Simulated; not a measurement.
# Te: structure types compared, part 3 of 4

Which of 2 starting structures gives the lowest energy for Te? Each is relaxed alike.

DFT PBEsol, scalar-relativistic, plane waves, PAW.

**4. Second relaxation (candidate A)**

File input.yaml:

```yaml
crystal:
  lattice:
    - [3.1573148492, 0.0, 0.0]
    - [0.0, 4.4634553498, 0.0]
    - [0.0, 0.0, 8.8700775271]
  atoms:
    - { symbol: Te, position: [0.5, 0.5001697215, 0.7599990754] }
    - { symbol: Te, position: [0.5, 0.4998302785, 0.2599990754] }
    - { symbol: Te, position: [0.5, 1.0000141927, 0.0100009246] }
    - { symbol: Te, position: [0.5, -1.41927e-05, 0.5100009246] }
basis:
  ecutwfc: 420
kpoints:
  mp_grid: { grid: [14, 10, 6] }
hamiltonian:
  xc: pbesol
scf:
  occupations: { method: gaussian, width: 0.1 }
output:
  forces: true
  stress: true
  eigenvalues: true
relax:
  adjacent_minimum: "off"
  f_tol: 0.01
  max_steps: 80
  cell: { stress_tol: 0.05 }
```

Output, shortened:

```text
Warning: RAYON_NUM_THREADS=1 ignored (pool sized by the plan → 1); use --threads N
[...]
Pseudopotentials: kind: paw
Pseudopotential: Te, paw, valence charge 16, recommended cutoff 420 eV (normal), Te.paw
Functional definition: PBEsol
[...]
Crystal: 4 atoms, lattice volume = 125.002 Å³
Basis set: ecut = 420 eV, 2465 PW (Γ), exchange–correlation on 48×60×120 points (8 copies of the dense FFT grid, shifted against one another)
[...]
  F+E_penalty+E_count = -27605.97237737 eV   max|allowed force component| = 3.935e-4 eV/Å   (the final SCF, on the basis selected at the relaxed cell)
  cell:  # Å, volume = 125.0019 Å³
    - [3.1573148492, 0.0, 0.0]
    - [0.0, 4.4634553498, 0.0]
    - [0.0, 0.0, 8.8700775271]
  atoms:
    - { symbol: Te, position: [0.5, 0.5001697215, 0.7599990754] }
    - { symbol: Te, position: [0.5, 0.4998302785, 0.2599990754] }
    - { symbol: Te, position: [0.5, 1.0000141927, 0.0100009246] }
    - { symbol: Te, position: [0.5, -1.41927e-5, 0.5100009246] }
```

Run time: 3.3 min. Hardware: 1 thread of an Arm CPU, shared host; peak memory 0.86 GiB.

Relaxation path:

```
step  E - E(step 1) (eV/cell)  largest force component (eV/Å)  pressure (GPa)  volume (Å³)
   1                   0.0000                          0.0004           -0.02       125.00
   2                   0.0000                          0.0004           -0.02       125.00
```

Step 1 is the start. Step 2 repeats the geometry before it on a plane-wave basis chosen anew for that cell, so its energy need not be comparable with the rows above.

|  | before | after | change |
| --- | --- | --- | --- |
| a (Å) | 3.157 | 3.157 | 0.0 % |
| b (Å) | 4.463 | 4.463 | 0.0 % |
| c (Å) | 8.870 | 8.870 | 0.0 % |
| volume (Å³/atom) | 31.25 | 31.25 | 0.0 % |
| shortest distance (Å) | 3.146 | 3.146 | 0.0 % |
| space group (0.01 Å) | Cmmm | Cmmm | same |

**5. Candidate B: structure listed in a database for this formula (R-3m, No. 166)**

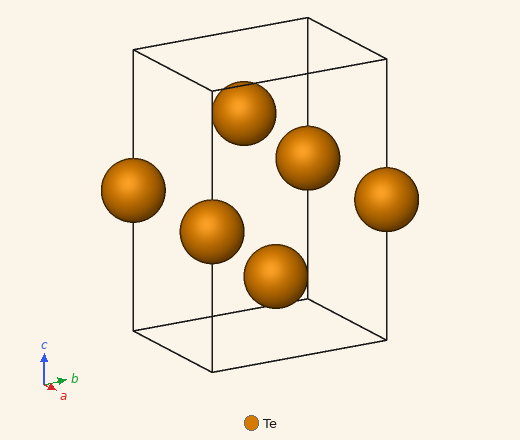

The start of candidate B, seen slightly off an axis (tellurium orange); 1×1×1 cells, with atoms on the faces drawn twice.

```xyz
1
Lattice="2.3059 1.3313 1.6910 -2.3059 1.3313 1.6910 0.0000 -2.6626 1.6910" Properties=species:S:1:pos:R:3 pbc="T T T"
Te    0.0000    0.0000    2.5364
```

**6. Probe: one point at the start (candidate B)**

File input.yaml:

```yaml
crystal:
  lattice:
    - [2.3059043427, 1.331314493, 1.6909537039]
    - [-2.3059043427, 1.331314493, 1.6909537039]
    - [0.0, -2.6626289859, 1.6909537039]
  atoms:
    - { symbol: Te, position: [0.5, 0.5, 0.5] }
basis:
  ecutwfc: 420
kpoints:
  mp_grid: { grid: [6, 6, 6] }
hamiltonian:
  xc: pbesol
scf:
  occupations: { method: gaussian, width: 0.1 }
  lower_state_search: "off"
output:
  forces: true
  stress: true
  eigenvalues: true
```

Output, shortened:

```text
Warning: RAYON_NUM_THREADS=1 ignored (pool sized by the plan → 1); use --threads N
[...]
[... 3 set-up lines as earlier in the session ...]
[...]
Crystal: 1 atoms, lattice volume = 31.146 Å³
Basis set: ecut = 420 eV, 611 PW (Γ), exchange–correlation on 48×48×48 points (8 copies of the dense FFT grid, shifted against one another)
[...]
--- Forces (eV/Å), atoms counted from 1 ---
  atom   1  Te    -0.00000000    -0.00000000     0.00000000
[...]
--- Stress (GPa, compression-positive) ---
       -1.078667       0.000000      -0.000000
        0.000000      -1.078667       0.000000
        0.000000       0.000000       0.174975
  P = ⅓ Tr σ = -0.6608 GPa (-6.608 kbar)
--- Band table (eV; the first three rows and the last of 32) ---
  k-point 0: bands = ["-27.4290", "-27.4290", "-27.3611", "-27.3611", "-27.3426", "-3.9955", "10.9591", "11.4324", "11.4324", "16.1748", "16.1748", "16.5585"]
[...]
```

It took 1.1 s on 1 thread of an Arm CPU, shared host; peak memory 0.29 GiB.

From the probe: pressure -0.7 GPa, largest force 0.00 eV/Å, gap on this mesh none (metal). By this gap the next run takes a mesh of 18×18×18.

**7. The relaxation (candidate B)**

input.yaml, as its differences from that of step 6:

```diff
@@ -10,3 +10,3 @@
 kpoints:
-  mp_grid: { grid: [6, 6, 6] }
+  mp_grid: { grid: [18, 18, 18] }
 hamiltonian:
@@ -15,3 +15,2 @@
   occupations: { method: gaussian, width: 0.1 }
-  lower_state_search: "off"
 output:
@@ -20 +19,6 @@
   eigenvalues: true
+relax:
+  adjacent_minimum: "off"
+  f_tol: 0.01
+  max_steps: 80
+  cell: { stress_tol: 0.05 }
```

Output:

```text
Warning: RAYON_NUM_THREADS=1 ignored (pool sized by the plan → 1); use --threads N
[... 6 set-up lines as earlier in the session ...]
Crystal: 1 atoms, lattice volume = 31.146 Å³
Basis set: ecut = 420 eV, 611 PW (Γ), exchange–correlation on 48×48×48 points (8 copies of the dense FFT grid, shifted against one another)
Bands: 12, of which v1, the nominal top of the filled ones, is band 8 counted from 1 (7 counted from 0)
Symmetry: 12 space group operations
Space group: R-3m (ITA 166), of the structure as read, at distance tolerance 3.1e-5 Å
k-points: 580 of 5832
[... 7 set-up lines as earlier in the session ...]
SCF iter   1: F=—  HF=-6901.486277 eV  |F-HF|=—  |Δ(HF+E_count)|=         —  Δρ=1.69e-3  dr2=3.37e-4  ethr=1.77e-3  ⟨swp⟩=5.2  Hψ=42435  notcnv=0
preconditioner: auto → none  [metal: Δε(μ)=0.004 eV  Ē_g=12.237 eV  σ=0.100 eV  W_gap=0.02  n_scr=6 (ndim 8)  ℏωp=16.3 eV  f_vac=0.012  D(μ)=0.63/eV (n_scr^D=0)  sad-step TF]
SCF iter   2: F=—  HF=-6901.485386 eV  |F-HF|=—  |Δ(HF+E_count)|=   8.91e-4  Δρ=9.23e-4  dr2=1.24e-4  ethr=2.11e-6  ⟨swp⟩=2.9  Hψ=16726  notcnv=0  defer=1
SCF iter   3: F=—  HF=-6901.485386 eV  |F-HF|=—  |Δ(HF+E_count)|=   3.20e-7  Δρ=2.19e-4  dr2=1.79e-5  ethr=7.75e-7  ⟨swp⟩=2.0  Hψ=11538  notcnv=0  defer=1
SCF iter   4: F=—  HF=-6901.485373 eV  |F-HF|=—  |Δ(HF+E_count)|=   1.29e-5  Δρ=5.58e-5  dr2=6.36e-7  ethr=1.12e-7  ⟨swp⟩=2.0  Hψ=11535  notcnv=0  defer=1
iter 5 did not close the SCF: its close was put off for the readings that it lacked (scf_convergence_deferred on its scf_iter line)
SCF iter   5: F=-6901.485373 eV  HF=-6901.485373 eV  |F-HF|=3.77e-10  |Δ(HF+E_count)|=   8.74e-8  Δρ=8.04e-6  dr2=1.41e-8  ethr=3.97e-9  ⟨swp⟩=2.0  Hψ=11568  notcnv=0  defer=1
SCF iter   6: F=-6901.485373 eV  HF=-6901.485373 eV  |F-HF|=1.12e-9  |Δ(HF+E_count)|=   3.93e-9  Δρ=1.89e-6  dr2=1.18e-9  ethr=8.81e-11  ⟨swp⟩=3.1  Hψ=29811  notcnv=0
SCF 1 converged in 6 iterations: F = -6901.485373 eV  dr2 = 1.18e-9
relax step   1: F+E_penalty+E_count = -6901.48537310 eV  Δ(F+E_penalty+E_count) = +0.000e0 eV  max|allowed force component| = 0.000e0 eV/Å  Δτ_max = 0.0000 Å  P = -0.298 GPa  Ω = 31.146 Å³  (6 SCF iters, dr2 threshold 1.00e-7 eV, accepted)
Crystal: 1 atoms, lattice volume = 30.912 Å³
[... 2 set-up lines as earlier in the session ...]
iter 1 solved again at ethr=1.77e-7 eV; its pass at ethr=3.10e-3 eV (dr2=2.83e-5 eV) is discarded
SCF iter   1: F=—  HF=-6901.485623 eV  |F-HF|=—  |Δ(HF+E_count)|=         —  Δρ=1.84e-4  dr2=1.58e-5  ethr=1.77e-7  ⟨swp⟩=3.1  Hψ=57381  notcnv=0
preconditioner: auto → none  [metal: Δε(μ)=0.006 eV  Ē_g=12.277 eV  σ=0.100 eV  W_gap=0.04  n_scr=6 (ndim 8)  ℏωp=16.4 eV  f_vac=0.009  D(μ)=0.62/eV (n_scr^D=0)]
SCF iter   2: F=—  HF=-6901.485622 eV  |F-HF|=—  |Δ(HF+E_count)|=   6.72e-7  Δρ=7.82e-5  dr2=2.30e-6  ethr=9.86e-8  ⟨swp⟩=1.9  Hψ=8603  notcnv=0
SCF iter   3: F=-6901.485622 eV  HF=-6901.485622 eV  |F-HF|=3.61e-9  |Δ(HF+E_count)|=   2.86e-7  Δρ=9.79e-6  dr2=3.34e-8  ethr=6.25e-10  ⟨swp⟩=5.3  Hψ=36962  notcnv=0
SCF 2 converged in 3 iterations: F = -6901.485622 eV  dr2 = 3.34e-8
relax step   2: F+E_penalty+E_count = -6901.48562161 eV  Δ(F+E_penalty+E_count) = -2.485e-4 eV  max|allowed force component| = 0.000e0 eV/Å  Δτ_max = 0.0000 Å  P = +0.177 GPa  Ω = 30.912 Å³  energy of the carried Pulay correction = +4.471e-5 eV  (3 SCF iters, dr2 threshold 1.00e-7 eV, accepted)
Crystal: 1 atoms, lattice volume = 30.987 Å³
iter 1 solved again at ethr=7.12e-9 eV; its pass at ethr=3.10e-3 eV (dr2=1.14e-6 eV) is discarded
SCF iter   1: F=—  HF=-6901.485711 eV  |F-HF|=—  |Δ(HF+E_count)|=         —  Δρ=5.69e-5  dr2=7.82e-7  ethr=7.12e-9  ⟨swp⟩=3.0  Hψ=58226  notcnv=0
preconditioner: auto → none  [metal: Δε(μ)=0.014 eV  Ē_g=12.266 eV  σ=0.100 eV  W_gap=0.08  n_scr=6 (ndim 8)  ℏωp=16.3 eV  f_vac=0.009  D(μ)=0.63/eV (n_scr^D=0)]
SCF iter   2: F=—  HF=-6901.485714 eV  |F-HF|=—  |Δ(HF+E_count)|=   3.05e-6  Δρ=2.42e-5  dr2=1.30e-7  ethr=4.89e-9  ⟨swp⟩=1.0  Hψ=6960  notcnv=0
SCF iter   3: F=-6901.485714 eV  HF=-6901.485714 eV  |F-HF|=6.40e-10  |Δ(HF+E_count)|=   5.07e-9  Δρ=2.54e-6  dr2=1.31e-9  ethr=6.25e-10  ⟨swp⟩=5.3  Hψ=30254  notcnv=0
SCF 3 converged in 3 iterations: F = -6901.485714 eV  dr2 = 1.31e-9
relax step   3: F+E_penalty+E_count = -6901.48571393 eV  Δ(F+E_penalty+E_count) = -9.232e-5 eV  max|allowed force component| = 0.000e0 eV/Å  Δτ_max = 0.0000 Å  P = +0.058 GPa  Ω = 30.987 Å³  energy of the carried Pulay correction = +3.055e-5 eV  (3 SCF iters, dr2 threshold 1.00e-7 eV, accepted)
Crystal: 1 atoms, lattice volume = 31.132 Å³
iter 1 solved again at ethr=6.44e-8 eV; its pass at ethr=3.10e-3 eV (dr2=1.03e-5 eV) is discarded
SCF iter   1: F=—  HF=-6901.485920 eV  |F-HF|=—  |Δ(HF+E_count)|=         —  Δρ=2.51e-4  dr2=1.51e-5  ethr=6.44e-8  ⟨swp⟩=2.9  Hψ=61228  notcnv=0
preconditioner: auto → none  [metal: Δε(μ)=0.012 eV  Ē_g=12.247 eV  σ=0.100 eV  W_gap=0.07  n_scr=6 (ndim 8)  ℏωp=16.3 eV  f_vac=0.011  D(μ)=0.64/eV (n_scr^D=0)]
SCF iter   2: F=—  HF=-6901.485920 eV  |F-HF|=—  |Δ(HF+E_count)|=   2.28e-7  Δρ=1.02e-4  dr2=2.25e-6  ethr=6.44e-8  ⟨swp⟩=1.0  Hψ=7020  notcnv=0
SCF iter   3: F=-6901.485920 eV  HF=-6901.485920 eV  |F-HF|=1.30e-8  |Δ(HF+E_count)|=   4.92e-8  Δρ=1.18e-5  dr2=2.82e-8  ethr=4.30e-10  ⟨swp⟩=4.7  Hψ=36563  notcnv=0
SCF 4 converged in 3 iterations: F = -6901.485920 eV  dr2 = 2.82e-8
relax step   4: F+E_penalty+E_count = -6901.48592026 eV  Δ(F+E_penalty+E_count) = -2.063e-4 eV  max|allowed force component| = 0.000e0 eV/Å  Δτ_max = 0.0000 Å  P = -0.111 GPa  Ω = 31.132 Å³  energy of the carried Pulay correction = +3.841e-6 eV  (3 SCF iters, dr2 threshold 6.89e-8 eV, accepted)
Crystal: 1 atoms, lattice volume = 31.279 Å³
Basis set: ecut = 420 eV, 599 PW (Γ), exchange–correlation on 48×48×48 points (8 copies of the dense FFT grid, shifted against one another)
iter 1 solved again at ethr=3.69e-7 eV; its pass at ethr=3.10e-3 eV (dr2=5.91e-5 eV) is discarded
SCF iter   1: F=—  HF=-6901.486245 eV  |F-HF|=—  |Δ(HF+E_count)|=         —  Δρ=5.05e-4  dr2=6.23e-5  ethr=3.69e-7  ⟨swp⟩=2.2  Hψ=62123  notcnv=0
preconditioner: auto → none  [metal: Δε(μ)=0.006 eV  Ē_g=12.228 eV  σ=0.100 eV  W_gap=0.03  n_scr=6 (ndim 8)  ℏωp=16.3 eV  f_vac=0.013  D(μ)=0.63/eV (n_scr^D=0)]
SCF iter   2: F=—  HF=-6901.486235 eV  |F-HF|=—  |Δ(HF+E_count)|=   1.06e-5  Δρ=2.02e-4  dr2=9.00e-6  ethr=3.69e-7  ⟨swp⟩=1.0  Hψ=6960  notcnv=0
SCF iter   3: F=—  HF=-6901.486234 eV  |F-HF|=—  |Δ(HF+E_count)|=   5.07e-7  Δρ=2.30e-5  dr2=1.01e-7  ethr=5.62e-8  ⟨swp⟩=2.0  Hψ=8413  notcnv=0
SCF iter   4: F=-6901.486234 eV  HF=-6901.486234 eV  |F-HF|=2.87e-9  |Δ(HF+E_count)|=   8.98e-8  Δρ=3.35e-6  dr2=3.16e-9  ethr=4.29e-10  ⟨swp⟩=5.6  Hψ=32968  notcnv=0
SCF 5 converged in 4 iterations: F = -6901.486234 eV  dr2 = 3.16e-9
relax step   5: F+E_penalty+E_count = -6901.48623430 eV  Δ(F+E_penalty+E_count) = -3.140e-4 eV  max|allowed force component| = 0.000e0 eV/Å  Δτ_max = 0.0000 Å  P = -0.232 GPa  Ω = 31.279 Å³  energy of the carried Pulay correction = -2.241e-5 eV  (4 SCF iters, dr2 threshold 6.86e-8 eV, accepted)
Crystal: 1 atoms, lattice volume = 31.465 Å³
Basis set: ecut = 420 eV, 619 PW (Γ), exchange–correlation on 48×48×48 points (8 copies of the dense FFT grid, shifted against one another)
iter 1 solved again at ethr=1.94e-6 eV; its pass at ethr=3.10e-3 eV (dr2=3.10e-4 eV) is discarded
SCF iter   1: F=—  HF=-6901.486417 eV  |F-HF|=—  |Δ(HF+E_count)|=         —  Δρ=1.26e-3  dr2=3.83e-4  ethr=1.94e-6  ⟨swp⟩=2.1  Hψ=61885  notcnv=0
preconditioner: auto → LDOS  [metal: Δε(μ)=0.004 eV  Ē_g=12.208 eV  σ=0.100 eV  W_gap=0.02  n_scr=6 (ndim 8)  ℏωp=16.2 eV  f_vac=0.014  D(μ)=0.71/eV (n_scr^D=6)  β→1.0]
SCF iter   2: F=—  HF=-6901.486324 eV  |F-HF|=—  |Δ(HF+E_count)|=   9.31e-5  Δρ=2.96e-4  dr2=1.98e-5  ethr=1.94e-6  ⟨swp⟩=2.0  Hψ=8716  notcnv=0
SCF iter   3: F=—  HF=-6901.486325 eV  |F-HF|=—  |Δ(HF+E_count)|=   1.11e-6  Δρ=3.68e-5  dr2=2.86e-7  ethr=1.24e-7  ⟨swp⟩=2.0  Hψ=8232  notcnv=0
SCF iter   4: F=-6901.486326 eV  HF=-6901.486326 eV  |F-HF|=5.94e-10  |Δ(HF+E_count)|=   3.17e-7  Δρ=3.88e-6  dr2=4.36e-9  ethr=6.25e-10  ⟨swp⟩=6.1  Hψ=32562  notcnv=0
SCF 6 converged in 4 iterations: F = -6901.486326 eV  dr2 = 4.36e-9
relax step   6: F+E_penalty+E_count = -6901.48632552 eV  Δ(F+E_penalty+E_count) = -9.122e-5 eV  max|allowed force component| = 0.000e0 eV/Å  Δτ_max = 0.0000 Å  P = -0.400 GPa  Ω = 31.465 Å³  energy of the carried Pulay correction = -5.348e-5 eV  (4 SCF iters, dr2 threshold 1.00e-7 eV, accepted)
Crystal: 1 atoms, lattice volume = 31.258 Å³
iter 1 solved again at ethr=9.45e-8 eV; its pass at ethr=3.10e-3 eV (dr2=1.51e-5 eV) is discarded
SCF iter   1: F=—  HF=-6901.486639 eV  |F-HF|=—  |Δ(HF+E_count)|=         —  Δρ=1.21e-4  dr2=7.48e-6  ethr=9.45e-8  ⟨swp⟩=3.0  Hψ=55687  notcnv=0
preconditioner: auto → LDOS  [metal: Δε(μ)=0.009 eV  Ē_g=12.239 eV  σ=0.100 eV  W_gap=0.05  n_scr=6 (ndim 8)  ℏωp=16.3 eV  f_vac=0.013  D(μ)=0.70/eV (n_scr^D=6)  β→1.0]
SCF iter   2: F=—  HF=-6901.486641 eV  |F-HF|=—  |Δ(HF+E_count)|=   2.08e-6  Δρ=3.07e-5  dr2=2.89e-7  ethr=4.67e-8  ⟨swp⟩=2.4  Hψ=8586  notcnv=0
SCF iter   3: F=-6901.486641 eV  HF=-6901.486641 eV  |F-HF|=5.53e-8  |Δ(HF+E_count)|=   2.15e-8  Δρ=1.11e-5  dr2=3.65e-8  ethr=6.25e-10  ⟨swp⟩=6.4  Hψ=35209  notcnv=0
SCF 7 converged in 3 iterations: F = -6901.486641 eV  dr2 = 3.65e-8
relax step   7: F+E_penalty+E_count = -6901.48664061 eV  Δ(F+E_penalty+E_count) = -3.151e-4 eV  max|allowed force component| = 0.000e0 eV/Å  Δτ_max = 0.0000 Å  P = -0.023 GPa  Ω = 31.258 Å³  energy of the carried Pulay correction = -1.466e-5 eV  (3 SCF iters, dr2 threshold 1.00e-7 eV, accepted)
[... 1 set-up line as earlier in the session ...]
iter 1 solved again at ethr=1.09e-7 eV; its pass at ethr=3.10e-3 eV (dr2=1.75e-5 eV) is discarded
SCF iter   1: F=—  HF=-6901.486543 eV  |F-HF|=—  |Δ(HF+E_count)|=         —  Δρ=2.91e-4  dr2=7.17e-7  ethr=1.09e-7  ⟨swp⟩=3.2  Hψ=60742  notcnv=0
preconditioner: auto → LDOS  [metal: Δε(μ)=0.009 eV  Ē_g=12.238 eV  σ=0.100 eV  W_gap=0.05  n_scr=6 (ndim 8)  ℏωp=16.3 eV  f_vac=0.013  D(μ)=0.70/eV (n_scr^D=6)  β→1.0]
SCF iter   2: F=—  HF=-6901.486652 eV  |F-HF|=—  |Δ(HF+E_count)|=   1.09e-4  Δρ=6.17e-6  dr2=1.06e-8  ethr=4.48e-9  ⟨swp⟩=2.4  Hψ=9123  notcnv=0
SCF iter   3: F=—  HF=-6901.486652 eV  |F-HF|=—  |Δ(HF+E_count)|=   3.95e-9  Δρ=2.41e-6  dr2=1.26e-9  ethr=6.60e-11  ⟨swp⟩=2.0  Hψ=11656  notcnv=0
SCF iter   4: F=—  HF=-6901.486652 eV  |F-HF|=—  |Δ(HF+E_count)|=   1.08e-9  Δρ=4.07e-7  dr2=3.86e-11  ethr=7.87e-12  ⟨swp⟩=2.0  Hψ=11627  notcnv=0
SCF iter   5: F=-6901.486652 eV  HF=-6901.486652 eV  |F-HF|=1.82e-12  |Δ(HF+E_count)|=  1.09e-11  Δρ=7.23e-8  dr2=1.30e-12  ethr=1.00e-12  ⟨swp⟩=6.9  Hψ=34543  notcnv=0
SCF 8 converged in 5 iterations: F = -6901.486652 eV  dr2 = 1.30e-12
relax step   8: F+E_penalty+E_count = -6901.48665174 eV  Δ(F+E_penalty+E_count) = -1.112e-5 eV  max|allowed force component| = 0.000e0 eV/Å  Δτ_max = 0.0000 Å  P = -0.026 GPa  Ω = 31.258 Å³  stress off target by 2.92e-2 GPa  SCF on the basis re-selected at this cell (its energy is not comparable with the rows above)  (5 SCF iters)
basis re-selected at this cell: Δ(F+E_penalty+E_count) = -1.112e-5 eV, ΔP = -0.004 GPa vs the last step (what re-selecting the basis moved, of the pressure what is left beyond the Pulay correction that the steps carried, after the strain that the cell walked since its last selection, with what the two solves' SCF thresholds leave and, on support functions, any second-order correction that the steps lacked; it is no measure of the basis error at this ecutwfc). This SCF's stress stands 2.92e-2 GPa from its target on what of the cell is left free (relax.cell.stress_tol is 5.00e-2 GPa) and its largest allowed force component is 0.00e0 eV/Å (relax.f_tol is 1.00e-2 eV/Å): within both
SCF converged after 5 iterations
Free energy (F): -6901.486652 eV
Harris-Foulkes:  -6901.486652 eV  (|F-HF|=1.82e-12)
Internal energy: -6901.483128 eV  (E = F + TS)
E sigma→0 (E₀):  -6901.484890 eV
Entropy (-TS):   -0.003524 eV (-3.524 meV/atom)
Fermi energy:    9.980503 eV
--- Per-component energies (eV) ---
  E_band       = -249.274998
  E_kinetic    = 180.730806
  E_local      = -1175.035672  (includes V_loc(G=0)·N_el)
  E_nonlocal   = -308.125999
  E_hartree    = 768.445241
  E_xc         = -123.505173
  E_vxc        = -104.297091  (∫ρ·V_xc dr)
  E_paw        = -4584.210400  (= ΣΔE_a)
  E_vpaw       = -379.437361  (= ΣTr[D̂ρ^β])
  E_aug_tail   = -0.000147  (compensation charges beyond the density's cutoff)
  E_ewald      = -1660.156600
  E_core_change = 0.374815  (= ΣΔE_core)
  E_smearing   = -0.003524  (= −TS)
  E_closure    = -0.000000  (closes the sum)
  Σ components = -6901.486652   (vs F -6901.486652, Δ=0.00e0)
--- Forces (eV/Å), atoms counted from 1 ---
  atom   1  Te    -0.00000000    -0.00000000    -0.00000000
  max |Σ_I F_I| component: 8.41e-30 eV/Å
--- Stress (GPa, compression-positive) ---
       -0.029159      -0.000000       0.000000
       -0.000000      -0.029159       0.000000
        0.000000       0.000000      -0.021085
  P = ⅓ Tr σ = -0.0265 GPa (-0.265 kbar)
--- Band table (eV; the first three rows and the last of 580) ---
  k-point 0: bands = ["-27.4365", "-27.4365", "-27.3660", "-27.3660", "-27.3650", "-4.0264", "11.1720", "11.1915", "11.1915", "16.0438", "16.0438", "16.4574"]
  k-point 1: bands = ["-27.4365", "-27.4344", "-27.3666", "-27.3663", "-27.3653", "-3.9878", "10.7041", "11.2138", "11.2266", "16.0799", "16.2862", "16.8164"]
  k-point 2: bands = ["-27.4363", "-27.4283", "-27.3682", "-27.3676", "-27.3654", "-3.8734", "9.6427", "11.3171", "11.3301", "16.1877", "16.4631", "18.0595"]
  k-point 579: bands = ["-27.4028", "-27.4028", "-27.4016", "-27.3273", "-27.3273", "1.7668", "6.8208", "6.8208", "6.8633", "14.2374", "14.2374", "14.2910"]
--- Relaxed structure (7 steps of the walk, 7 accepted, 1 SCFs on fresh bases) ---
  F+E_penalty+E_count = -6901.48665174 eV   max|allowed force component| = 0.000e0 eV/Å   (the final SCF, on the basis selected at the relaxed cell)
  cell:  # Å, volume = 31.2575 Å³
    - [2.230683250196136, 1.2878855749954017, 1.8133776585009997]
    - [-2.230683250196136, 1.2878855749954017, 1.8133776585009997]
    - [3.602661161267042e-33, -2.5757711499371836, 1.8133776585390815]
  atoms:
    - { symbol: Te, position: [0.5000000000000001, 0.5000000000000001, 0.5] }
```

Wall time 1.9 min (1 thread of an Arm CPU, shared host); peak memory 0.53 GiB.

Step by step:

```csv
step,E - E(step 1) (eV/cell),largest force component (eV/Å),pressure (GPa),volume (Å³)
1,0.0000,0.0000,-0.30,31.15
2,-0.0002,0.0000,0.18,30.91
3,-0.0003,0.0000,0.06,30.99
4,-0.0005,0.0000,-0.11,31.13
5,-0.0009,0.0000,-0.23,31.28
6,-0.0010,0.0000,-0.40,31.47
7,-0.0013,0.0000,-0.02,31.26
8,-0.0013,0.0000,-0.03,31.26
```

Step 1 is the start. Step 8 repeats the geometry before it on a plane-wave basis chosen anew for that cell, so its energy need not be comparable with the rows above.

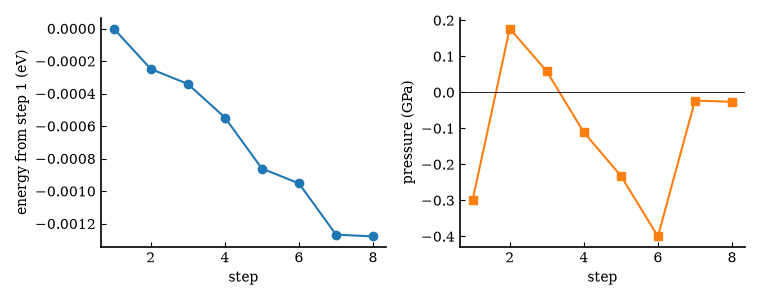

Energy and pressure along the relaxation.

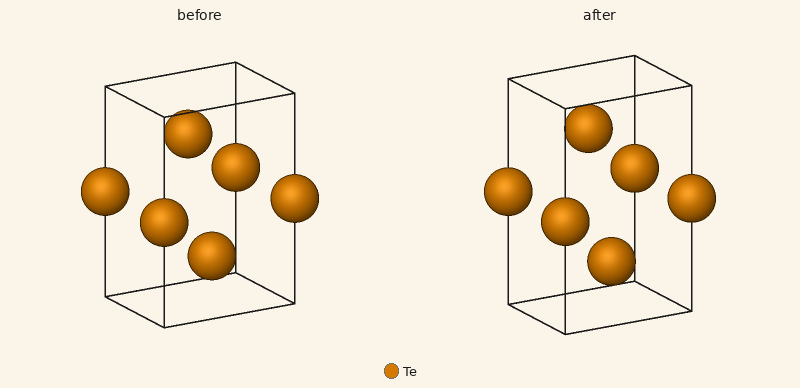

The structure before (left) and after (right) the relaxation, drawn at the same scale.

Lengths and angles in the start's conventional setting:

|  | before | after | change |
| --- | --- | --- | --- |
| a (Å) | 4.612 | 4.461 | -3.3 % |
| b (Å) | 4.612 | 4.461 | -3.3 % |
| c (Å) | 5.073 | 5.440 | +7.2 % |
| volume (Å³/atom) | 31.15 | 31.26 | +0.4 % |
| shortest distance (Å) | 3.154 | 3.150 | -0.1 % |
| space group (0.01 Å) | R-3m | R-3m | same |

Forces and stress were held to the start's 12 operations: a distortion of lower symmetry was not tested.

(Continued in part 4 of 4.)
